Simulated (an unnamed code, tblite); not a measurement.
# The cluster Si7W3−: competing shapes

Which shape does the cluster Si7W3− prefer? Candidates from a tight-binding search are relaxed and compared.

Computed with the unnamed code, Gaussian basis. Level: relaxed with PBE-D4/def2-SVP, doublet.

8 further runs of the same task are left out: 4 that didn't finish, 4 set aside as unsound or not needed. Runs told in other sessions of the task aren't counted.

### Step 1. The starting structure

10 atoms, charge -1, spin multiplicity 2.

Atoms are counted from 1 here; the program's logs count them from 0.

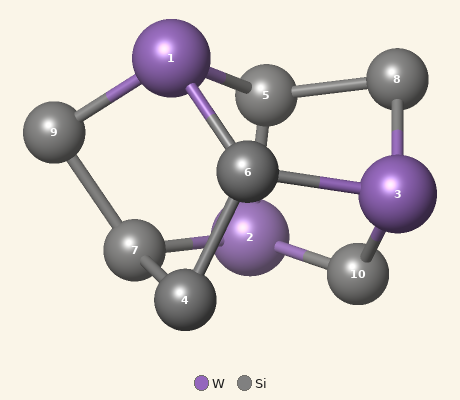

The starting geometry (tungsten purple, silicon grey); atoms are numbered from 1 in the order of the file.

W takes a core potential in the def2 sets. No spin-orbit coupling is included. The ion is computed in the gas phase, without counter-ions or solvent.

A search from random starts with GFN2-xTB found 21 distinct shapes; 2 go on here. The structure above is candidate A, which lies 0.00 eV above the lowest at that level; B lies 0.14 eV above the lowest at that level.

### Step 2. Relaxing candidate A

in.yaml reads:

```yaml
crystal:
  periodic: [false, false, false]
  atoms:
    - {symbol: W, position_ang: [0.911290, 1.756720, -1.360090]}
    - {symbol: W, position_ang: [-0.059240, -2.285460, -0.581420]}
    - {symbol: W, position_ang: [0.460040, 0.363310, 2.740900]}
    - {symbol: Si, position_ang: [-2.547310, 0.556630, 0.316870]}
    - {symbol: Si, position_ang: [1.680560, -0.474260, -0.620800]}
    - {symbol: Si, position_ang: [-0.456550, 1.543040, 0.721290]}
    - {symbol: Si, position_ang: [-1.581310, -0.565110, -1.475150]}
    - {symbol: Si, position_ang: [2.526280, -0.087710, 1.543830]}
    - {symbol: Si, position_ang: [-0.646490, 0.911820, -3.035050]}
    - {symbol: Si, position_ang: [-0.287270, -1.718980, 1.749620]}
basis:
  gaussian: {orbitals: def2-SVP}
total_charge: -1
magnetization: {spin_polarized: true, initial_magnetization: 1}
hamiltonian: {xc: pbe, dispersion: d4}
scf: {lower_state_search: "off"}
output: {orbitals: {seedname: orbitals}}
relax: {f_tol: 0.03, max_steps: 70}
```

Run with:

```sh
$ dft run in.yaml --threads 4 --pin off --events-out ev --progress --plain --max-ram 6963MiB
```

What it wrote:

```text
Functional definition: PBE
  name "PBE"
  cite "Perdew, Burke & Ernzerhof, Phys. Rev. Lett. 77, 3865 (1996) doi:10.1103/PhysRevLett.77.3865"
  parent pbe
  parameter kappa = 0.804
  parameter beta = 0.06672455060314922
  exchange = pbe_x(kappa = kappa, mu = beta*pi^2/3)
  correlation = pbe_c(beta = beta)
these checks for a lower state are left out or cut short: stability, starts, cluster_reference, orbital_swaps, neighbouring_geometries, increment
2293 factors; their error is unknown
mean field evaluation 1: about -60563.9092 eV, gradient 4.4e1 eV
mean field evaluation 2: about -60331.2616 eV, gradient 1.6e2 eV
mean field evaluation 4: about -60556.8411 eV, gradient 4.7e1 eV
mean field evaluation 8: about -60575.7553 eV, gradient 4.9e-1 eV
mean field evaluation 16: about -60575.5711 eV, gradient 1.0e-1 eV
mean field -60575.57478516 eV, -2226.1113137555 hartree, gradient 6.5e-6 eV, S^2 2.984301; 0 other end points of the search recorded, 0 dependent functions left out
the calculation of the forces begins
reference -60575.57483257 eV, -2226.1113154976 hartree; 71, 70 occupied and 151, 152 virtual orbitals, 2293 factors
relax step   1: F+E_penalty+E_count = -60577.17975378 eV  Δ(F+E_penalty+E_count) = +0.000e0 eV  max|allowed force component| = 1.742e0 eV/Å  Δτ_max = 0.0000 Å  (179 SCF iters, accepted)
these checks for a lower state are left out or cut short: stability, starts, cluster_reference, orbital_swaps, neighbouring_geometries, increment
2293 factors; their error is unknown
mean field evaluation 32: about -60576.2656 eV, gradient 1.1e-1 eV
mean field -60576.26707224 eV, -2226.1367548364 hartree, gradient 2.8e-6 eV, S^2 2.082601; 0 other end points of the search recorded, 0 dependent functions left out
the calculation of the forces begins
reference -60576.26711908 eV, -2226.1367565576 hartree; 71, 70 occupied and 151, 152 virtual orbitals, 2293 factors
relax step   2: F+E_penalty+E_count = -60577.85889242 eV  Δ(F+E_penalty+E_count) = -6.791e-1 eV  max|allowed force component| = 1.176e0 eV/Å  Δτ_max = 0.1949 Å  (100 SCF iters, accepted)
these checks for a lower state are left out or cut short: stability, starts, cluster_reference, orbital_swaps, neighbouring_geometries, increment
2293 factors; their error is unknown
mean field -60576.99336340 eV, -2226.1634455440 hartree, gradient 2.0e-6 eV, S^2 1.586924; 0 other end points of the search recorded, 0 dependent functions left out
the calculation of the forces begins
reference -60576.99341035 eV, -2226.1634472694 hartree; 71, 70 occupied and 151, 152 virtual orbitals, 2293 factors
relax step   3: F+E_penalty+E_count = -60578.48827926 eV  Δ(F+E_penalty+E_count) = -6.294e-1 eV  max|allowed force component| = 8.175e-1 eV/Å  Δτ_max = 0.1951 Å  (81 SCF iters, accepted)
these checks for a lower state are left out or cut short: stability, starts, cluster_reference, orbital_swaps, neighbouring_geometries, increment
2293 factors; their error is unknown
mean field evaluation 64: about -60577.5175 eV, gradient 1.8e-3 eV
mean field -60577.51748645 eV, -2226.1827067111 hartree, gradient 6.0e-6 eV, S^2 1.441398; 0 other end points of the search recorded, 0 dependent functions left out
the calculation of the forces begins
reference -60577.51753335 eV, -2226.1827084343 hartree; 71, 70 occupied and 151, 152 virtual orbitals, 2293 factors
relax step   4: F+E_penalty+E_count = -60578.98218764 eV  Δ(F+E_penalty+E_count) = -4.939e-1 eV  max|allowed force component| = 7.027e-1 eV/Å  Δτ_max = 0.1996 Å  (65 SCF iters, accepted)
these checks for a lower state are left out or cut short: stability, starts, cluster_reference, orbital_swaps, neighbouring_geometries, increment
2293 factors; their error is unknown
mean field -60577.86717571 eV, -2226.1955575541 hartree, gradient 3.5e-6 eV, S^2 1.354720; 0 other end points of the search recorded, 0 dependent functions left out
the calculation of the forces begins
reference -60577.86722220 eV, -2226.1955592626 hartree; 71, 70 occupied and 151, 152 virtual orbitals, 2293 factors
relax step   5: F+E_penalty+E_count = -60579.27580041 eV  Δ(F+E_penalty+E_count) = -2.936e-1 eV  max|allowed force component| = 6.671e-1 eV/Å  Δτ_max = 0.1953 Å  (64 SCF iters, accepted)
these checks for a lower state are left out or cut short: stability, starts, cluster_reference, orbital_swaps, neighbouring_geometries, increment
2293 factors; their error is unknown
mean field -60578.11655392 eV, -2226.2047220344 hartree, gradient 7.6e-6 eV, S^2 1.325214; 0 other end points of the search recorded, 0 dependent functions left out
the calculation of the forces begins
reference -60578.11660023 eV, -2226.2047237362 hartree; 71, 70 occupied and 151, 152 virtual orbitals, 2293 factors
relax step   6: F+E_penalty+E_count = -60579.52019133 eV  Δ(F+E_penalty+E_count) = -2.444e-1 eV  max|allowed force component| = 4.639e-1 eV/Å  Δτ_max = 0.1962 Å  (70 SCF iters, accepted)
these checks for a lower state are left out or cut short: stability, starts, cluster_reference, orbital_swaps, neighbouring_geometries, increment
2293 factors; their error is unknown
mean field evaluation 96: about -60578.3023 eV, gradient 7.6e-3 eV
mean field -60578.30233226 eV, -2226.2115492626 hartree, gradient 2.2e-6 eV, S^2 1.399061; 0 other end points of the search recorded, 0 dependent functions left out
the calculation of the forces begins
reference -60578.30237847 eV, -2226.2115509605 hartree; 71, 70 occupied and 151, 152 virtual orbitals, 2293 factors
relax step   7: F+E_penalty+E_count = -60579.71327070 eV  Δ(F+E_penalty+E_count) = -1.931e-1 eV  max|allowed force component| = 4.587e-1 eV/Å  Δτ_max = 0.1924 Å  (68 SCF iters, accepted)
these checks for a lower state are left out or cut short: stability, starts, cluster_reference, orbital_swaps, neighbouring_geometries, increment
2293 factors; their error is unknown
mean field -60578.51008997 eV, -2226.2191842174 hartree, gradient 3.2e-6 eV, S^2 1.394751; 0 other end points of the search recorded, 0 dependent functions left out
the calculation of the forces begins
reference -60578.51013601 eV, -2226.2191859095 hartree; 71, 70 occupied and 151, 152 virtual orbitals, 2293 factors
relax step   8: F+E_penalty+E_count = -60579.93690377 eV  Δ(F+E_penalty+E_count) = -2.236e-1 eV  max|allowed force component| = 4.241e-1 eV/Å  Δτ_max = 0.1958 Å  (72 SCF iters, accepted)
these checks for a lower state are left out or cut short: stability, starts, cluster_reference, orbital_swaps, neighbouring_geometries, increment
2293 factors; their error is unknown
mean field -60578.71479953 eV, -2226.2267071549 hartree, gradient 2.1e-6 eV, S^2 1.347120; 0 other end points of the search recorded, 0 dependent functions left out
the calculation of the forces begins
reference -60578.71484569 eV, -2226.2267088513 hartree; 71, 70 occupied and 151, 152 virtual orbitals, 2293 factors
relax step   9: F+E_penalty+E_count = -60580.15173280 eV  Δ(F+E_penalty+E_count) = -2.148e-1 eV  max|allowed force component| = 4.194e-1 eV/Å  Δτ_max = 0.1967 Å  (71 SCF iters, accepted)
these checks for a lower state are left out or cut short: stability, starts, cluster_reference, orbital_swaps, neighbouring_geometries, increment
2293 factors; their error is unknown
mean field evaluation 128: about -60579.1594 eV, gradient 5.3e-1 eV
mean field -60578.91679564 eV, -2226.2341303753 hartree, gradient 4.6e-6 eV, S^2 1.272397; 0 other end points of the search recorded, 0 dependent functions left out
the calculation of the forces begins
reference -60578.91684187 eV, -2226.2341320742 hartree; 71, 70 occupied and 151, 152 virtual orbitals, 2293 factors
relax step  10: F+E_penalty+E_count = -60580.36117211 eV  Δ(F+E_penalty+E_count) = -2.094e-1 eV  max|allowed force component| = 3.377e-1 eV/Å  Δτ_max = 0.1960 Å  (62 SCF iters, accepted)
these checks for a lower state are left out or cut short: stability, starts, cluster_reference, orbital_swaps, neighbouring_geometries, increment
2293 factors; their error is unknown
mean field -60578.97342207 eV, -2226.2362113582 hartree, gradient 9.8e-6 eV, S^2 1.144068; 0 other end points of the search recorded, 0 dependent functions left out
the calculation of the forces begins
reference -60578.97346825 eV, -2226.2362130552 hartree; 71, 70 occupied and 151, 152 virtual orbitals, 2293 factors
relax step  11: F+E_penalty+E_count = -60580.41697358 eV  Δ(F+E_penalty+E_count) = -5.580e-2 eV  max|allowed force component| = 7.127e-1 eV/Å  Δτ_max = 0.1950 Å  (62 SCF iters, accepted)
these checks for a lower state are left out or cut short: stability, starts, cluster_reference, orbital_swaps, neighbouring_geometries, increment
2293 factors; their error is unknown
mean field -60579.11209985 eV, -2226.2413076723 hartree, gradient 2.3e-6 eV, S^2 1.406163; 0 other end points of the search recorded, 0 dependent functions left out
the calculation of the forces begins
reference -60579.11214623 eV, -2226.2413093768 hartree; 71, 70 occupied and 151, 152 virtual orbitals, 2293 factors
relax step  12: F+E_penalty+E_count = -60580.52851481 eV  Δ(F+E_penalty+E_count) = -1.115e-1 eV  max|allowed force component| = 6.199e-1 eV/Å  Δτ_max = 0.1698 Å  (68 SCF iters, accepted)
these checks for a lower state are left out or cut short: stability, starts, cluster_reference, orbital_swaps, neighbouring_geometries, increment
2293 factors; their error is unknown
mean field evaluation 160: about -60578.4383 eV, gradient 1.3e2 eV
mean field -60579.35458940 eV, -2226.2502189989 hartree, gradient 2.4e-6 eV, S^2 1.640025; 0 other end points of the search recorded, 0 dependent functions left out
the calculation of the forces begins
reference -60579.35463577 eV, -2226.2502207032 hartree; 71, 70 occupied and 151, 152 virtual orbitals, 2293 factors
relax step  13: F+E_penalty+E_count = -60580.74421891 eV  Δ(F+E_penalty+E_count) = -2.157e-1 eV  max|allowed force component| = 3.217e-1 eV/Å  Δτ_max = 0.1960 Å  (66 SCF iters, accepted)
these checks for a lower state are left out or cut short: stability, starts, cluster_reference, orbital_swaps, neighbouring_geometries, increment
2293 factors; their error is unknown
mean field -60579.47235336 eV, -2226.2545467448 hartree, gradient 2.7e-6 eV, S^2 1.769099; 0 other end points of the search recorded, 0 dependent functions left out
the calculation of the forces begins
reference -60579.47240004 eV, -2226.2545484603 hartree; 71, 70 occupied and 151, 152 virtual orbitals, 2293 factors
relax step  14: F+E_penalty+E_count = -60580.86481977 eV  Δ(F+E_penalty+E_count) = -1.206e-1 eV  max|allowed force component| = 7.765e-1 eV/Å  Δτ_max = 0.1950 Å  (65 SCF iters, accepted)
these checks for a lower state are left out or cut short: stability, starts, cluster_reference, orbital_swaps, neighbouring_geometries, increment
2293 factors; their error is unknown
mean field evaluation 192: about -60579.5278 eV, gradient 1.5e-5 eV
mean field -60579.52783140 eV, -2226.2565855252 hartree, gradient 2.9e-6 eV, S^2 1.722922; 0 other end points of the search recorded, 0 dependent functions left out
the calculation of the forces begins
reference -60579.52787821 eV, -2226.2565872455 hartree; 71, 70 occupied and 151, 152 virtual orbitals, 2293 factors
relax step  15: F+E_penalty+E_count = -60580.94975719 eV  Δ(F+E_penalty+E_count) = -8.494e-2 eV  max|allowed force component| = 4.559e-1 eV/Å  Δτ_max = 0.1948 Å  (67 SCF iters, accepted)
these checks for a lower state are left out or cut short: stability, starts, cluster_reference, orbital_swaps, neighbouring_geometries, increment
2293 factors; their error is unknown
mean field -60579.55905701 eV, -2226.2577330451 hartree, gradient 1.1e-6 eV, S^2 1.705627; 0 other end points of the search recorded, 0 dependent functions left out
the calculation of the forces begins
reference -60579.55910369 eV, -2226.2577347608 hartree; 71, 70 occupied and 151, 152 virtual orbitals, 2293 factors
relax step  16: F+E_penalty+E_count = -60581.00154206 eV  Δ(F+E_penalty+E_count) = -5.178e-2 eV  max|allowed force component| = 1.762e-1 eV/Å  Δτ_max = 0.0655 Å  (65 SCF iters, accepted)
these checks for a lower state are left out or cut short: stability, starts, cluster_reference, orbital_swaps, neighbouring_geometries, increment
2293 factors; their error is unknown
mean field -60579.52984192 eV, -2226.2566594105 hartree, gradient 2.8e-6 eV, S^2 1.475698; 0 other end points of the search recorded, 0 dependent functions left out
the calculation of the forces begins
reference -60579.52988853 eV, -2226.2566611232 hartree; 71, 70 occupied and 151, 152 virtual orbitals, 2293 factors
relax step  17: F+E_penalty+E_count = -60580.99537522 eV  Δ(F+E_penalty+E_count) = +6.167e-3 eV  max|allowed force component| = 4.923e-1 eV/Å  Δτ_max = 0.1769 Å  (69 SCF iters, rejected (line search))
these checks for a lower state are left out or cut short: stability, starts, cluster_reference, orbital_swaps, neighbouring_geometries, increment
2293 factors; their error is unknown
mean field evaluation 224: about -60579.5694 eV, gradient 1.5e-3 eV
mean field -60579.56942299 eV, -2226.2581139878 hartree, gradient 2.7e-6 eV, S^2 1.583863; 0 other end points of the search recorded, 0 dependent functions left out
the calculation of the forces begins
reference -60579.56946960 eV, -2226.2581157006 hartree; 71, 70 occupied and 151, 152 virtual orbitals, 2293 factors
relax step  18: F+E_penalty+E_count = -60581.02673096 eV  Δ(F+E_penalty+E_count) = -2.519e-2 eV  max|allowed force component| = 5.159e-2 eV/Å  Δτ_max = 0.0863 Å  (65 SCF iters, accepted)
these checks for a lower state are left out or cut short: stability, starts, cluster_reference, orbital_swaps, neighbouring_geometries, increment
2293 factors; their error is unknown
mean field -60579.57025175 eV, -2226.2581444441 hartree, gradient 2.6e-6 eV, S^2 1.529294; 0 other end points of the search recorded, 0 dependent functions left out
the calculation of the forces begins
reference -60579.57029837 eV, -2226.2581461575 hartree; 71, 70 occupied and 151, 152 virtual orbitals, 2293 factors
relax step  19: F+E_penalty+E_count = -60581.02859291 eV  Δ(F+E_penalty+E_count) = -1.862e-3 eV  max|allowed force component| = 8.257e-2 eV/Å  Δτ_max = 0.0389 Å  (59 SCF iters, accepted)
these checks for a lower state are left out or cut short: stability, starts, cluster_reference, orbital_swaps, neighbouring_geometries, increment
2293 factors; their error is unknown
mean field -60579.57246547 eV, -2226.2582257971 hartree, gradient 1.9e-6 eV, S^2 1.518033; 0 other end points of the search recorded, 0 dependent functions left out
the calculation of the forces begins
reference -60579.57251208 eV, -2226.2582275099 hartree; 71, 70 occupied and 151, 152 virtual orbitals, 2293 factors
relax step  20: F+E_penalty+E_count = -60581.02988312 eV  Δ(F+E_penalty+E_count) = -1.290e-3 eV  max|allowed force component| = 3.070e-2 eV/Å  Δτ_max = 0.0116 Å  (51 SCF iters, accepted)
these checks for a lower state are left out or cut short: stability, starts, cluster_reference, orbital_swaps, neighbouring_geometries, increment
2293 factors; their error is unknown
mean field evaluation 256: about -60579.5736 eV, gradient 2.9e-6 eV
mean field -60579.57362814 eV, -2226.2582685244 hartree, gradient 2.9e-6 eV, S^2 1.537228; 0 other end points of the search recorded, 0 dependent functions left out
the calculation of the forces begins
reference -60579.57367475 eV, -2226.2582702373 hartree; 71, 70 occupied and 151, 152 virtual orbitals, 2293 factors
relax step  21: F+E_penalty+E_count = -60581.03004711 eV  Δ(F+E_penalty+E_count) = -1.640e-4 eV  max|allowed force component| = 3.266e-2 eV/Å  Δτ_max = 0.0089 Å  (51 SCF iters, accepted)
these checks for a lower state are left out or cut short: stability, starts, cluster_reference, orbital_swaps, neighbouring_geometries, increment
2293 factors; their error is unknown
mean field -60579.57438700 eV, -2226.2582964120 hartree, gradient 7.6e-6 eV, S^2 1.528044; 0 other end points of the search recorded, 0 dependent functions left out
the calculation of the forces begins
reference -60579.57443361 eV, -2226.2582981250 hartree; 71, 70 occupied and 151, 152 virtual orbitals, 2293 factors
relax step  22: F+E_penalty+E_count = -60581.03047501 eV  Δ(F+E_penalty+E_count) = -4.279e-4 eV  max|allowed force component| = 1.919e-2 eV/Å  Δτ_max = 0.0104 Å  (45 SCF iters, accepted)
Total energy: -60581.03052162 eV, -2226.3118083722 hartree
Atom 0 at     1.008666     1.457514    -0.923002 Å, force    -0.001172     0.006983    -0.003359 eV/Å
Atom 1 at    -1.114469    -2.005822    -0.283654 Å, force    -0.012032    -0.000578    -0.006470 eV/Å
Atom 2 at     0.357279     0.284620     1.925513 Å, force     0.010877     0.009375     0.003768 eV/Å
Atom 3 at    -2.167940    -0.401685     1.178193 Å, force    -0.010712    -0.002469     0.001908 eV/Å
Atom 4 at     1.051549    -0.871378    -0.259411 Å, force     0.008556    -0.012771     0.014899 eV/Å
Atom 5 at    -1.090000     1.680242     0.431586 Å, force     0.000592    -0.003078     0.008351 eV/Å
Atom 6 at    -0.813944     0.004846    -1.699460 Å, force    -0.005796    -0.001438    -0.019187 eV/Å
Atom 7 at     2.523995     0.668585     0.973379 Å, force     0.004765     0.005660     0.000743 eV/Å
Atom 8 at     0.384296     1.293592    -3.262638 Å, force     0.001509    -0.001405     0.003415 eV/Å
Atom 9 at    -0.139431    -2.110514     1.919493 Å, force     0.003412    -0.000280    -0.004069 eV/Å
Dipole moment:     0.008411    -0.380633     0.400511 e Å
Checks for a lower state left out: stability, starts, cluster_reference, orbital_swaps, neighbouring_geometries, increment
```

It took 6.1 min on 4 threads of Arm Neoverse V2, shared host; peak memory 0.58 GiB.

Along the way: (the energy doesn't fall at every step)

```
step  energy from step 1 (eV)  largest force component (eV/Å)
   1                   0.0000                          1.7422
   2                  -0.6791                          1.1759
   3                  -1.3085                          0.8175
   4                  -1.8024                          0.7027
   5                  -2.0960                          0.6671
   6                  -2.3404                          0.4639
   7                  -2.5335                          0.4587
   8                  -2.7572                          0.4241
   9                  -2.9720                          0.4194
  10                  -3.1814                          0.3377
  11                  -3.2372                          0.7127
  12                  -3.3488                          0.6199
  13                  -3.5645                          0.3217
  14                  -3.6851                          0.7765
  15                  -3.7700                          0.4559
  16                  -3.8218                          0.1762
  17                  -3.8156                          0.4923
  18                  -3.8470                          0.0516
  19                  -3.8488                          0.0826
  20                  -3.8501                          0.0307
  21                  -3.8503                          0.0327
  22                  -3.8507                          0.0192
```

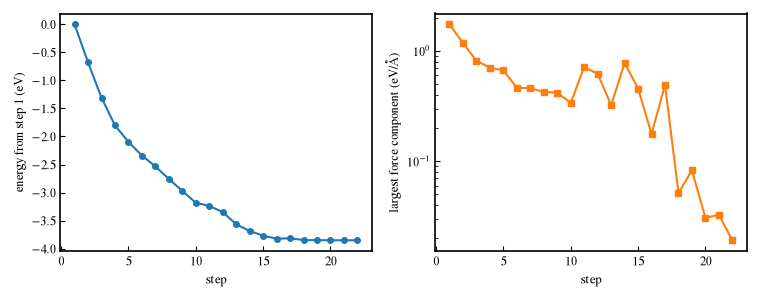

Energy and largest force along the relaxation.

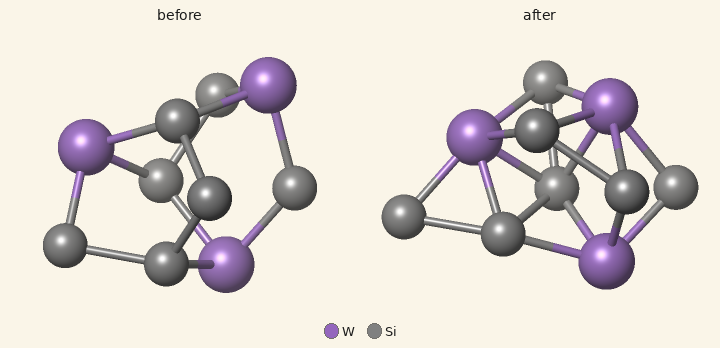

The geometry before (left) and after (right).

Distances of close pairs at the start and the end, largest changes first:

```
   bond  before (Å)  after (Å)  change (Å)
 W2–Si4       3.883      2.412      -1.470
 W1–Si8       3.800      2.552      -1.248
  W1–W3       4.355      3.149      -1.206
 W3–Si4       3.867      2.721      -1.146
 W3–Si5       3.673      2.568      -1.106
 W1–Si7       3.408      2.457      -0.952
Si4–Si7       2.324      3.206      +0.882
Si5–Si7       3.373      2.514      -0.859
```

Contacts that opened: Si4–Si7 2.32 to 3.21 Å.

(Continued in part 2 of 2.)
